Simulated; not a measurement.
## Charge state −1 of H_i (bond centre, by O) in ZnO (P6_3mc)

Aim: the structure, spin and electronic states of H_i (bond centre, by O) in ZnO (P6_3mc) with charge −1. The model is a cell of 72 host atoms with 1 H put in.

Main program and level: unnamed code; plane-wave PAW DFT, r2SCAN; relaxation and single points of a defect supercell at fixed charge in a uniform background.

### 1. Set-up

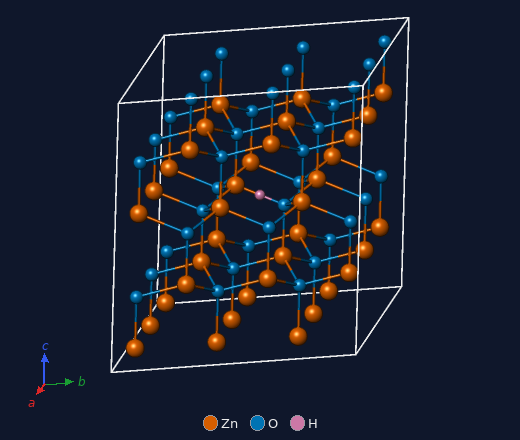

The starting structure, seen slightly off an axis (zinc orange, oxygen blue, hydrogen pink).

The cell holds 73 atoms: 36 Zn, 36 O and 1 H. Cell: a = 9.705 Å, b = 9.705 Å, c = 10.424 Å, α = 90.0°, β = 90.0°, γ = 120.0°. It derives from ZnO (space group P6_3mc). Nearest the centre at fractional (0.500, 0.333, 0.470): H73 at 0.00 Å, Zn30 at 0.99 Å, O35 at 0.99 Å, O32 at 2.47 Å, Zn33 at 2.47 Å, O27 at 2.49 Å, O3 at 2.49 Å, Zn62 at 2.49 Å. The cell carries charge −1.

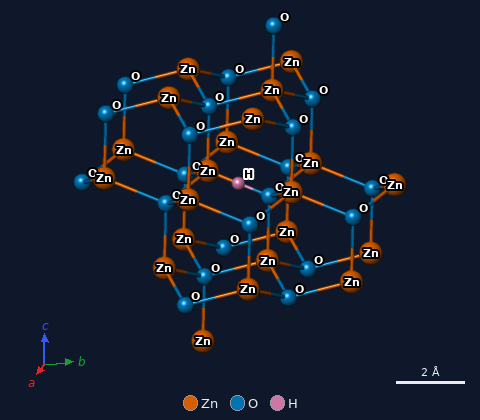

The atoms within 5 Å of the centre.

The host's dielectric constants go in as inputs: (5.30, 5.30, 5.34) for the electrons alone, (10.07, 10.07, 10.93) with the ions, from a response run on this crystal (DFPT, PBEsol) at that run's own cell.

The cell's shortest repeat is 9.7 Å.

Spin is on, and the cell's moment is fixed at 2 μB.

### 2. Geometry, r2SCAN

Each atom starts 0.05 Å or so off its site in a random direction: a symmetric start keeps its symmetry, and would miss off-centre moves and Jahn–Teller distortions. Forces are taken at one point at (¼, ¼, ¼). The cell holds 1 electron more than the neutral one, with a uniform background that keeps it neutral on the whole. The moment is locked at 2 μB to get this spin state; other moments, where tried, are runs of their own.

Input file qm1_M2.relax/input.yaml:

```yaml
crystal:
  lattice:
    - [9.70468648, 0.0, 0.0]
    - [-4.85234324, 8.40450503, 0.0]
    - [0.0, 0.0, 10.424417]
  atoms:
    - { symbol: Zn, position: [0.22222222, 0.11111111, 0.25020876] }
    - { symbol: Zn, position: [0.11111111, 0.22222222, 0.00020876] }
    - { symbol: O, position: [0.22222222, 0.11111111, 0.43994624] }
    - { symbol: O, position: [0.11111111, 0.22222222, 0.18994624] }
    - { symbol: Zn, position: [0.22222222, 0.11111111, 0.75020876] }
    - { symbol: Zn, position: [0.11111111, 0.22222222, 0.50020876] }
    - { symbol: O, position: [0.22222222, 0.11111111, 0.93994624] }
    - { symbol: O, position: [0.11111111, 0.22222222, 0.68994624] }
    - { symbol: Zn, position: [0.22222222, 0.44444444, 0.25020876] }
    - { symbol: Zn, position: [0.11111111, 0.55555556, 0.00020876] }
    - { symbol: O, position: [0.22222222, 0.44444444, 0.43994624] }
    - { symbol: O, position: [0.11111111, 0.55555556, 0.18994624] }
    - { symbol: Zn, position: [0.22222222, 0.44444444, 0.75020876] }
    - { symbol: Zn, position: [0.11111111, 0.55555556, 0.50020876] }
    - { symbol: O, position: [0.22222222, 0.44444444, 0.93994624] }
    - { symbol: O, position: [0.11111111, 0.55555556, 0.68994624] }
    - { symbol: Zn, position: [0.22222222, 0.77777778, 0.25020876] }
    - { symbol: Zn, position: [0.11111111, 0.88888889, 0.00020876] }
    - { symbol: O, position: [0.22222222, 0.77777778, 0.43994624] }
    - { symbol: O, position: [0.11111111, 0.88888889, 0.18994624] }
    - { symbol: Zn, position: [0.22222222, 0.77777778, 0.75020876] }
    - { symbol: Zn, position: [0.11111111, 0.88888889, 0.50020876] }
    - { symbol: O, position: [0.22222222, 0.77777778, 0.93994624] }
    - { symbol: O, position: [0.11111111, 0.88888889, 0.68994624] }
    - { symbol: Zn, position: [0.55555556, 0.11111111, 0.25020876] }
    - { symbol: Zn, position: [0.44444444, 0.22222222, 0.00020876] }
    - { symbol: O, position: [0.55555556, 0.11111111, 0.43994624] }
    - { symbol: O, position: [0.44444444, 0.22222222, 0.18994624] }
    - { symbol: Zn, position: [0.55555556, 0.11111111, 0.75020876] }
    - { symbol: Zn, position: [0.44444444, 0.22222222, 0.50020876] }
    - { symbol: O, position: [0.55555556, 0.11111111, 0.93994624] }
    - { symbol: O, position: [0.44444444, 0.22222222, 0.68994624] }
    - { symbol: Zn, position: [0.55555556, 0.44444444, 0.25020876] }
    - { symbol: Zn, position: [0.44444444, 0.55555556, 0.00020876] }
    - { symbol: O, position: [0.55555556, 0.44444444, 0.43994624] }
    - { symbol: O, position: [0.44444444, 0.55555556, 0.18994624] }
    - { symbol: Zn, position: [0.55555556, 0.44444444, 0.75020876] }
    - { symbol: Zn, position: [0.44444444, 0.55555556, 0.50020876] }
    - { symbol: O, position: [0.55555556, 0.44444444, 0.93994624] }
    - { symbol: O, position: [0.44444444, 0.55555556, 0.68994624] }
    - { symbol: Zn, position: [0.55555556, 0.77777778, 0.25020876] }
    - { symbol: Zn, position: [0.44444444, 0.88888889, 0.00020876] }
    - { symbol: O, position: [0.55555556, 0.77777778, 0.43994624] }
    - { symbol: O, position: [0.44444444, 0.88888889, 0.18994624] }
    - { symbol: Zn, position: [0.55555556, 0.77777778, 0.75020876] }
    - { symbol: Zn, position: [0.44444444, 0.88888889, 0.50020876] }
    - { symbol: O, position: [0.55555556, 0.77777778, 0.93994624] }
    - { symbol: O, position: [0.44444444, 0.88888889, 0.68994624] }
    - { symbol: Zn, position: [0.88888889, 0.11111111, 0.25020876] }
    - { symbol: Zn, position: [0.77777778, 0.22222222, 0.00020876] }
    - { symbol: O, position: [0.88888889, 0.11111111, 0.43994624] }
    - { symbol: O, position: [0.77777778, 0.22222222, 0.18994624] }
    - { symbol: Zn, position: [0.88888889, 0.11111111, 0.75020876] }
    - { symbol: Zn, position: [0.77777778, 0.22222222, 0.50020876] }
    - { symbol: O, position: [0.88888889, 0.11111111, 0.93994624] }
    - { symbol: O, position: [0.77777778, 0.22222222, 0.68994624] }
    - { symbol: Zn, position: [0.88888889, 0.44444444, 0.25020876] }
    - { symbol: Zn, position: [0.77777778, 0.55555556, 0.00020876] }
    - { symbol: O, position: [0.88888889, 0.44444444, 0.43994624] }
    - { symbol: O, position: [0.77777778, 0.55555556, 0.18994624] }
    - { symbol: Zn, position: [0.88888889, 0.44444444, 0.75020876] }
    - { symbol: Zn, position: [0.77777778, 0.55555556, 0.50020876] }
    - { symbol: O, position: [0.88888889, 0.44444444, 0.93994624] }
    - { symbol: O, position: [0.77777778, 0.55555556, 0.68994624] }
    - { symbol: Zn, position: [0.88888889, 0.77777778, 0.25020876] }
    - { symbol: Zn, position: [0.77777778, 0.88888889, 0.00020876] }
    - { symbol: O, position: [0.88888889, 0.77777778, 0.43994624] }
    - { symbol: O, position: [0.77777778, 0.88888889, 0.18994624] }
    - { symbol: Zn, position: [0.88888889, 0.77777778, 0.75020876] }
    - { symbol: Zn, position: [0.77777778, 0.88888889, 0.50020876] }
    - { symbol: O, position: [0.88888889, 0.77777778, 0.93994624] }
    - { symbol: O, position: [0.77777778, 0.88888889, 0.68994624] }
    - { symbol: H, position: [0.5, 0.333333, 0.470078] }
  host:
    repeats: [3, 3, 2]
    atoms:
      - { symbol: Zn, position: [0.66666667, 0.33333333, 0.50041752] }
      - { symbol: Zn, position: [0.33333333, 0.66666667, 0.00041752] }
      - { symbol: O, position: [0.66666667, 0.33333333, 0.87989248] }
      - { symbol: O, position: [0.33333333, 0.66666667, 0.37989248] }
total_charge: -1
basis:
  ecutwfc: 500
  xc_grid: 2
hamiltonian:
  xc: r2scan
  pseudopotentials: { kind: paw, paw: { folder: soft_1 } }
kpoints:
  mp_grid: { grid: [1, 1, 1], shift: [0.25, 0.25, 0.25] }
magnetization:
  spin_polarized: true
  initial_magnetization: 2
  spin_locking: { lock_magnetization: hard }
scf:
  occupations: { method: fixed }
  max_iter: 60
output:
  forces: true
  charged_corrections:
    epsilon: [5.3, 5.3, 5.34]
    static_epsilon: [10.07, 10.07, 10.93]
    defect_position: [0.5, 0.333333, 0.470078]
relax:
  f_tol: 0.02
  max_steps: 80
  random_displacement: { amplitude: 0.05, seed: 8943 }
checkpoint:
  write: "../qm1_M2.relax.run"
  compress: false
  write_wavefunctions: true
  write_every: 100000
```

Command:

```bash
$ dft run input.yaml --threads 8 --pin off --max-ram 15073MiB --backend cpu --events-out ev --progress --plain --runs-dir out
```

Numbers of over 12 decimals in the logs are rounded to 6 here.

The log of the run:

```text
[... repeated set-up lines and file paths are left out, and long positions are rounded to six places ...]
Warning: This run holds its total moment fixed (magnetization.spin_locking.lock_magnetization: hard) and mixes its density by anderson or broyden (scf.mixing.algorithm, typed or taken by auto). [...]
Engine: dft, aarch64-unknown-linux-gnu
Pseudopotentials: kind: paw
Pseudopotential: Zn, paw, valence charge 12, recommended cutoff 500 eV (meta_gga), soft_1/Zn.paw
Pseudopotential: O, paw, valence charge 6, recommended cutoff 500 eV (meta_gga), soft_1/O.paw
Pseudopotential: H, paw, valence charge 1, recommended cutoff 500 eV (meta_gga), soft_1/H.paw
Functional definition: r2SCAN
  parameter k0 = 0.174
  parameter k1 = 0.065
  parameter a1 = 4.9479
  exchange = r2scan_x(k0 = k0, k1 = k1, a1 = a1)
  correlation = r2scan_c
Crystal: 73 atoms, lattice volume = 850.248 Å³
Basis set: ecut = 500 eV, 21561 PW (Γ), exchange–correlation on 144×144×160 points (8 copies of the dense FFT grid, shifted against one another)
Bands: 399, of which v1, the nominal top of the filled ones, is band 325 counted from 1 (324 counted from 0)
Symmetry: 1 space group operations
k-points: 1
Non-local potential: Zn, projectors of the file, l = 0: 2, l = 1: 2, l = 2: 3, l = 3: 1
Non-local potential: O, projectors of the file, l = 0: 2, l = 1: 2, l = 2: 1
Non-local potential: H, projectors of the file, l = 0: 2, l = 1: 1
PAW form: soft (Blöchl's): semilocal exchange-correlation on the pseudo side does not see the compensation charge
PAW frozen core: Zn, regenerated for the run's functional (the file was generated under x = pbe(κ = 0.804, μ = 0.219515), c = pbe(β = 0.066725))
PAW frozen core: O, regenerated for the run's functional (the file was generated under x = pbe(κ = 0.804, μ = 0.219515), c = pbe(β = 0.066725))
PAW one-centre angular grid: Zn, 590 points (default); XC on 160 Gauss nodes
PAW one-centre angular grid: O, 302 points (default); XC on 160 Gauss nodes
PAW one-centre angular grid: H, 302 points (default); XC on 160 Gauss nodes
Initial density: superposition of atomic densities (chi_scale 0.1, normalization cell, long waves kept (reshape's long-wave potential 0.06 eV rms))
Starting moments: Σ|m| = 2 μB on 73 of 73 sites
Initial wavefunctions: pseudopotential atomic-orbital guess
Functional: x = r2scan, c = r2scan; τ floored in thin density (d = 2e-4 eV/Å³)
SCF iter   1: F=—  HF=-140230.046864 eV  |F-HF|=—  |Δ(HF+E_count)|=         —  Δρ=6.13e-2 (↑5.64e-2 ↓6.13e-2)  dr2=6.16e1  dr2_τ=4.22e-1  dr2_m=6.52e-2  M=2.000 μB ∫|m|=2.000 μB  β_m=1.20  ethr=3.10e-3  ⟨swp⟩=5.0  Hψ=3336  notcnv=0  defer=140
preconditioner: auto → Resta (q_TF=auto, 2.609 Å⁻¹)  ε∞=5.7  [insulator: Δε(μ)=0.208 eV  Ē_g=14.977 eV  n_scr=242 (ndim 8)  ℏωp=32.5 eV  f_vac=0.000  ε∞_Penn≈5.7]
spin=Collinear: Resta preconditioning applied to the charge; magnetization (m = ρ↑ − ρ↓) channel mixes plain (no charge-response kernel on spin).
SCF iter   2: F=—  HF=-140217.435950 eV  |F-HF|=—  |Δ(HF+E_count)|=    1.26e1  Δρ=3.14e-2 (↑3.14e-2 ↓3.09e-2)  dr2=1.96e1  dr2_τ=8.68e-2  dr2_m=2.17e-3  M=2.000 μB ∫|m|=2.048 μB  β_m=1.20  ethr=3.10e-3  ⟨swp⟩=2.0  Hψ=1455  notcnv=0  defer=140  κ⁻¹=1.0e0(r=1)
SCF iter   3: F=—  HF=-140215.560955 eV  |F-HF|=—  |Δ(HF+E_count)|=    1.87e0  Δρ=8.81e-3 (↑8.64e-3 ↓8.81e-3)  dr2=2.41e0  dr2_τ=1.50e-2  dr2_m=2.86e-3  M=2.000 μB ∫|m|=2.090 μB  β_m=1.20  ethr=3.02e-3  ⟨swp⟩=2.0  Hψ=1344  notcnv=0  defer=142  κ⁻¹=1.8e-2(r=2)
SCF iter   4: F=—  HF=-140215.145490 eV  |F-HF|=—  |Δ(HF+E_count)|=   4.15e-1  Δρ=4.23e-3 (↑4.18e-3 ↓4.23e-3)  dr2=4.72e-1  dr2_τ=6.14e-3  dr2_m=3.42e-3  M=2.000 μB ∫|m|=2.088 μB  β_m=1.20  ethr=3.71e-4  ⟨swp⟩=3.0  Hψ=1541  notcnv=0  defer=144  κ⁻¹=9.9e-3(r=3)
SCF iter   5: F=—  HF=-140215.411258 eV  |F-HF|=—  |Δ(HF+E_count)|=   2.66e-1  Δρ=3.70e-3 (↑3.70e-3 ↓3.63e-3)  dr2=1.87e-1  dr2_τ=1.28e-3  dr2_m=1.15e-4  M=2.000 μB ∫|m|=2.083 μB  β_m=1.20  ethr=7.26e-5  ⟨swp⟩=3.0  Hψ=1571  notcnv=0  defer=144  κ⁻¹=7.9e-4(r=4)
SCF iter   6: F=—  HF=-140215.496425 eV  |F-HF|=—  |Δ(HF+E_count)|=   8.52e-2  Δρ=9.29e-4 (↑8.62e-4 ↓9.29e-4)  dr2=2.14e-2  dr2_τ=2.62e-4  dr2_m=1.88e-4  M=2.000 μB ∫|m|=2.095 μB  β_m=1.20  ethr=2.88e-5  ⟨swp⟩=2.5  Hψ=1369  notcnv=0  defer=144  κ⁻¹=3.7e-4(r=5)
SCF iter   7: F=—  HF=-140215.482030 eV  |F-HF|=—  |Δ(HF+E_count)|=   1.44e-2  Δρ=5.11e-4 (↑5.11e-4 ↓4.82e-4)  dr2=4.88e-3  dr2_τ=4.17e-5  dr2_m=3.41e-5  M=2.000 μB ∫|m|=2.100 μB  β_m=1.20  ethr=3.29e-6  ⟨swp⟩=3.0  Hψ=1604  notcnv=0  defer=144  κ⁻¹=6.6e-5(r=6)
SCF iter   8: F=—  HF=-140215.483214 eV  |F-HF|=—  |Δ(HF+E_count)|=   1.18e-3  Δρ=3.61e-4 (↑3.61e-4 ↓3.24e-4)  dr2=1.08e-3  dr2_τ=1.12e-5  dr2_m=1.34e-5  M=2.000 μB ∫|m|=2.097 μB  β_m=1.20  ethr=7.51e-7  ⟨swp⟩=3.0  Hψ=1603  notcnv=0  defer=144  κ⁻¹=1.1e-5(r=7)
SCF iter   9: F=—  HF=-140215.489167 eV  |F-HF|=—  |Δ(HF+E_count)|=   5.95e-3  Δρ=2.76e-4 (↑2.49e-4 ↓2.76e-4)  dr2=8.39e-4  dr2_τ=4.18e-6  dr2_m=3.76e-6  M=2.000 μB ∫|m|=2.097 μB  β_m=1.20  ethr=1.66e-7  ⟨swp⟩=3.0  Hψ=1538  notcnv=0  defer=144  κ⁻¹=4.3e-6(r=8)
[...]
relax step   9: F+E_penalty+E_count = -140222.09607957 eV  Δ(F+E_penalty+E_count) = -1.208e-3 eV  max|allowed force component| = 1.085e-2 eV/Å  Δτ_max = 0.0099 Å  (8 SCF iters, accepted)
NSCF: frozen V_eff on 1 k-points
the band table was solved once a step of the walk had ended and its energy, with any forces and stress, was formed, with the checks that follow a solve (3019 applications of the Hamiltonian). They found nothing against the state; [...]
iter 1 solved again at ethr=8.97e-12 eV; its pass at ethr=3.10e-3 eV (dr2=5.83e-8 eV) is discarded
SCF iter   1: F=—  HF=-140222.096079 eV  |F-HF|=—  |Δ(HF+E_count)|=         —  Δρ=1.68e-6 (↑1.65e-6 ↓1.68e-6)  dr2=5.82e-8  dr2_τ=5.54e-10  dr2_m=4.51e-10  M=2.000 μB ∫|m|=2.097 μB  β_m=1.20  ethr=8.97e-12  ⟨swp⟩=1.0  Hψ=2214  notcnv=0
SCF iter   2: F=-140222.096080 eV  HF=-140222.096080 eV  |F-HF|=3.62e-8  |Δ(HF+E_count)|=   4.22e-8  Δρ=1.22e-6 (↑1.21e-6 ↓1.22e-6)  dr2=3.59e-8  dr2_τ=2.69e-10  dr2_m=1.30e-11  M=2.000 μB ∫|m|=2.097 μB  ethr=8.95e-12  ⟨swp⟩=3.0  Hψ=1783  notcnv=0
SCF 10 converged in 2 iterations: F = -140222.096080 eV  dr2 = 3.59e-8
NSCF: frozen V_eff on 1 k-points
the band table was solved once a step of the walk had ended and its energy, with any forces and stress, was formed, with the checks that follow a solve (2241 applications of the Hamiltonian). They found nothing against the state; [...]
SCF converged after 2 iterations
Stability not checked: this state was not tested for a lower state beside it, because the mixer in use, unlike msr1, does not test its closes by its own steps (another_mixer; see scf.mixing.algorithm and scf.lower_state_search)
Magnetization: 2.0000 μB (326.0000 up, 324.0000 down)
Absolute magnetization: 2.1308 μB (∫|ρ↑−ρ↓|, with the PAW one-centre terms)
Spin contamination: 0.0041 ħ² per cell (⟨S²⟩ above its minimum at these occupations)
Per-site moments (μB) at R_I (Å): [(0.00273134, 0.812042), (0.00210747, 0.810189), (0.056440, 0.807286), [... 70 left out ...]
Free energy (F): -140222.096080 eV
Harris-Foulkes:  -140222.096080 eV  (|F-HF|=3.62e-8)
Internal energy: -140222.096080 eV  (E = F + TS)
E sigma→0 (E₀):  -140222.096080 eV
Fermi energy:    9.658096 (↑ 9.829227, ↓ 6.744252) eV
--- Per-component energies (eV) ---
  E_band       = 864.960197
  E_kinetic    = 11381.724981
  E_local      = -80185.373097  (includes V_loc(G=0)·N_el)
  E_nonlocal   = 31816.417191
  E_hartree    = 30256.877490
  E_xc         = -5067.687707
  E_vxc        = -5518.886013  (∫ρ·V_xc dr)
  E_paw        = -75007.596555  (= ΣΔE_a)
  E_vpaw       = -17467.874350  (= ΣTr[D̂ρ^β])
  E_aug_tail   = 0.011569  (compensation charges beyond the density's cutoff)
  E_vtau       = 325.186857  (kinetic-family band-sum trace: ∫τ·v_τ [+ j·A + Jᵃ·Aᵃ] dr)
  E_ewald      = -53408.745862
  E_core_change = -7.724088  (= ΣΔE_core)
  E_smearing   = -0.000000  (= −TS)
  E_closure    = 0.000000  (closes the sum)
  E_deformation_potential = -14.165285  (in the stress; not in F)
  Σ components = -140222.096080   (vs F -140222.096080, Δ=0.00e0)
--- Forces (eV/Å), atoms counted from 1 ---
  atom   1  Zn     0.00129284     0.00095092    -0.00116831
  atom   2  Zn     0.00020399    -0.00202968     0.00119921
  atom   3  O      0.00054574    -0.00146355     0.00046434
  [... 23 atoms left out ...]
  atom  27  O     -0.00374052    -0.00205638    -0.00059656
  [... 2 atoms left out ...]
  atom  30  Zn    -0.00052283     0.00125015     0.00138650
  [... 1 atom left out ...]
  atom  32  O     -0.00093512    -0.00584092     0.00455508
  atom  33  Zn     0.00066093    -0.00293043     0.00039241
  [... 1 atom left out ...]
  atom  35  O      0.00332054     0.00924363    -0.01023044
  [... 1 atom left out ...]
  atom  37  Zn     0.00013430     0.00265532    -0.00037724
  atom  38  Zn    -0.00652341    -0.00235660     0.00066368
  [... 23 atoms left out ...]
  atom  62  Zn     0.00428661    -0.00319805    -0.00019227
  [... 10 atoms left out ...]
  atom  73  H      0.00110530    -0.01082570     0.00111844
  max |Σ_I F_I| component: 2.35e-3 eV/Å
--- Charged-cell corrections in eV (Makov–Payne, q = -1.000 e, ε = [10.070, 10.070, 10.930]) ---
  F (periodic)     = -140222.096080  (uncorrected; the corrections below are reported, never added to it)
  E_corr1          = +0.209311  (monopole, q²α_M/2ε̄L, of the cell on which ε is isotropic)
  F Makov-Payne    = -140221.886768  (F + E_corr1; no measured alignment; for a localised charge, not one spread in a band: unchecked)
  no potential alignment in this run, which stands beside a crystal: run the host's input off dft write-host-input, and read the two finished runs by dft place-levels (neither reads a slab, a wire or a sheet, whose cell leaves a vacuum)
--- Band table (eV) ---
  k-point 0 ↑: bands = ["-13.6602", "-12.1055", "-11.9947", "-11.9728", [... 391 left out ...] "17.8048", "17.8531", "17.9434", "18.0676"]
  k-point 0 ↓: bands = ["-13.3647", "-12.0623", "-11.9528", "-11.9245", [... 391 left out ...] "17.8577", "17.9008", "18.0208", "18.1212"]
--- Relaxed structure (9 steps of the walk, 9 accepted, 0 SCFs on fresh bases) ---
  F+E_penalty+E_count = -140222.09607957 eV   max|allowed force component| = 1.085e-2 eV/Å
  atoms:
    - { symbol: Zn, position: [0.224737, 0.112385, 0.250702] }
    - { symbol: Zn, position: [0.109357, 0.221507, 0.002503] }
    - { symbol: O, position: [0.217092, 0.104915, 0.440041] }
    [... 23 atoms left out ...]
    - { symbol: O, position: [0.554142, 0.103276, 0.440259] }
    [... 2 atoms left out ...]
    - { symbol: Zn, position: [0.427226, 0.187080, 0.518178] }
    [... 1 atom left out ...]
    - { symbol: O, position: [0.437196, 0.208079, 0.705591] }
    - { symbol: Zn, position: [0.559196, 0.451913, 0.228985] }
    [... 1 atom left out ...]
    - { symbol: O, position: [0.585911, 0.505592, 0.416911] }
    [... 1 atom left out ...]
    - { symbol: Zn, position: [0.551910, 0.436780, 0.746244] }
    - { symbol: Zn, position: [0.440360, 0.567585, 0.502811] }
    [... 23 atoms left out ...]
    - { symbol: Zn, position: [0.794413, 0.568203, 0.502596] }
    [... 10 atoms left out ...]
    - { symbol: H, position: [0.531369, 0.393389, 0.451491] }
```

The job ended after 7.2 min (8 threads of Arm Neoverse V1, shared host; peak memory 5.2 GiB; 56 min of CPU time).

(Continued in part 2 of 2.)

[Logs are printed without paths, hosts, clocks, repeated set-up lines and the standing remarks that a program may print on its own settings, such as how far it seeks lower states.]

[Hosts, paths, dates, database ids (printed as entryN), source tags and the programs' standing remarks are cut or masked in the printed files.]

[A defect's name tells the site on which it was built; relaxed atoms can leave that site.]

[For some hosts the program warned that the k-mesh of the response run may be too coarse for force constants and the static dielectric constant; such warnings are not shown here.]
